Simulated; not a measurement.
# NiO2: from the listed structure to its properties

The task, for NiO2: find the equilibrium cell and compute bands, density of states and charges.

Program: an electronic-structure code. Level of theory: DFT r2SCAN, scalar-relativistic, plane waves, PAW. These are calculated values, not measurements.

2 further runs of the same task are left out: 2 that didn't finish.

### 1 The structure to begin with

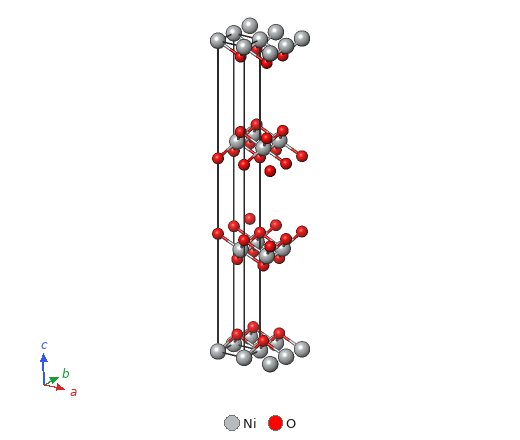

Start, viewed slightly off an axis; nickel light grey, oxygen red. 2×2×1 cells are drawn. Atoms on the faces are drawn again on the opposite ones. The cell drawn here is the conventional one.

Coordinates:

```cif
data_structure
_symmetry_space_group_name_H-M 'P 1'
_symmetry_Int_Tables_number 1
_cell_length_a 7.1598
_cell_length_b 7.1598
_cell_length_c 7.1598
_cell_angle_alpha 22.587
_cell_angle_beta 22.587
_cell_angle_gamma 22.587
_cell_volume 47.50
loop_
_atom_site_label
_atom_site_type_symbol
_atom_site_fract_x
_atom_site_fract_y
_atom_site_fract_z
_atom_site_occupancy
Ni1 Ni 0.00000 0.00000 0.00000 1
O1 O 0.62121 0.62121 0.62121 1
O2 O 0.37879 0.37879 0.37879 1
```

Source of the structure: the Materials Project (structure only).

### 2 Probe: one point at the start

Input file input.yaml:

```yaml
crystal:
  lattice:
    - [1.4021288975, 0.8095194964, 6.9742947559]
    - [-1.4021288975, 0.8095194964, 6.9742947559]
    - [0.0, -1.6190389929, 6.9742947559]
  atoms:
    - { symbol: Ni, position: [0.0, 0.0, 0.0], spin: 2.0 }
    - { symbol: O, position: [0.621211, 0.621211, 0.621211] }
    - { symbol: O, position: [0.378789, 0.378789, 0.378789] }
basis:
  ecutwfc: 500
kpoints:
  mp_grid: { grid: [6, 6, 6] }
hamiltonian:
  xc: r2scan
scf:
  occupations: { method: gaussian, width: 0.1 }
  lower_state_search: "off"
output:
  forces: true
  stress: true
  eigenvalues: true
  populations: true
magnetization:
  spin_polarized: true
```

On the command line:

```console
> dft run input.yaml --threads 1 --pin off --max-ram 2560MiB --backend cpu --events-out ev --progress --plain --runs-dir out
```

The log of the run, shortened:

```text
[...]
this state was not tested for a lower state beside it, because the mixer in use, unlike msr1, does not test its closes by its own steps (another_mixer; see scf.mixing.algorithm and scf.lower_state_search)
SCF converged after 21 iterations
Magnetization: 0.0000 μB (15.0000 up, 15.0000 down)
Absolute magnetization: 0.0000 μB (∫|ρ↑−ρ↓|, with the PAW one-centre terms)
Spin contamination: 0.0000 ħ² per cell (⟨S²⟩ above its minimum at these occupations)
Per-site moments (μB) at R_I (Å): [(7.404755465546206e-6, 0.7745569664072047), (-3.647734620818874e-6, 0.7745569664072054), (-3.6477346207544764e-6, 0.7745569664072047)]
Free energy (F): -6979.858522 eV
[...]
  atom   3  O      0.00000000     0.00000000    -0.46913117
[...]
--- Stress (GPa, compression-positive) ---
       -4.961656       0.000000       0.000000
        0.000000      -4.961656      -0.000000
        0.000000      -0.000000      -3.041852
  P = ⅓ Tr σ = -4.3217 GPa (-43.217 kbar)
--- Band table (eV; the first three rows and the last of 64) ---
  k-point 0 ↑: bands = ["-106.3144", "-65.2607", "-65.2607", "-65.0170", "-18.8010", "-16.5772", "-3.9522", "-3.8155", "-3.8155", "-0.7889", "-0.7889", "0.3331", "0.6234", "0.6234", "1.1172", "4.1431", "4.1431", "9.3195", "12.8136", "12.9248"]
[...]
--- Löwdin populations: 3 sites ---
  site symbol       q [e]    m [muB]
     0     Ni     16.6583     0.0000
     1      O      6.6112    -0.0000
     2      O      6.6112    -0.0000
  spilling = 0.003976 (of n_electrons = 30.000000)
```

Run time: 35 s. Hardware: 1 thread of Intel Xeon Platinum 8259CL at 2.50GHz (Skylake/Cascade Lake), shared host; peak memory 0.54 GiB.

Site by site:

| atom | Löwdin electrons |
| --- | --- |
| Ni1 | 16.66 |
| O2 | 6.61 |
| O3 | 6.61 |

Read-out: pressure -4.3 GPa, largest force 0.47 eV/Å, gap on this mesh 1.90 eV. By this gap the next run takes a mesh of 12×12×12 and a smearing of 0.02 eV.

[end of part 1 of 4]
